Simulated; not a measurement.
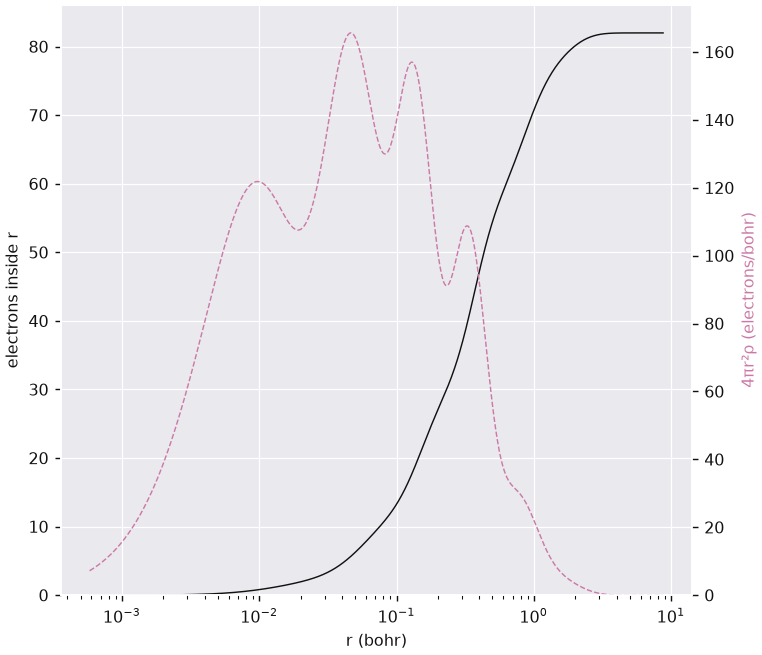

System: Rn⁴⁺ (Z = 86, 82 electrons), configuration [Xe] 4f14 5d10 6s2 6p2 (high spin). Level of theory: scalar-relativistic Kohn-Sham, r2SCAN, spin-polarised, spherical densities, finite nucleus. Computed with the in-house radial solver.

The plot shows the number of electrons inside radius r (solid) and the radial density 4πr²ρ (dashed).

Describe it and give its main numbers.

Answer. The count levels off at 82 electrons. Half of them lie within 0.340 bohr, 90 % within 1.16 bohr and 99 % within 2.43 bohr. The radial density has minima at 0.0192, 0.0824 and 0.231 bohr, where the count stands at 1.9, 10.9 and 30.0; these part the shells that the density resolves.

Cost: the run behind this took 0.39 s (wall time) on one thread (processor not recorded).
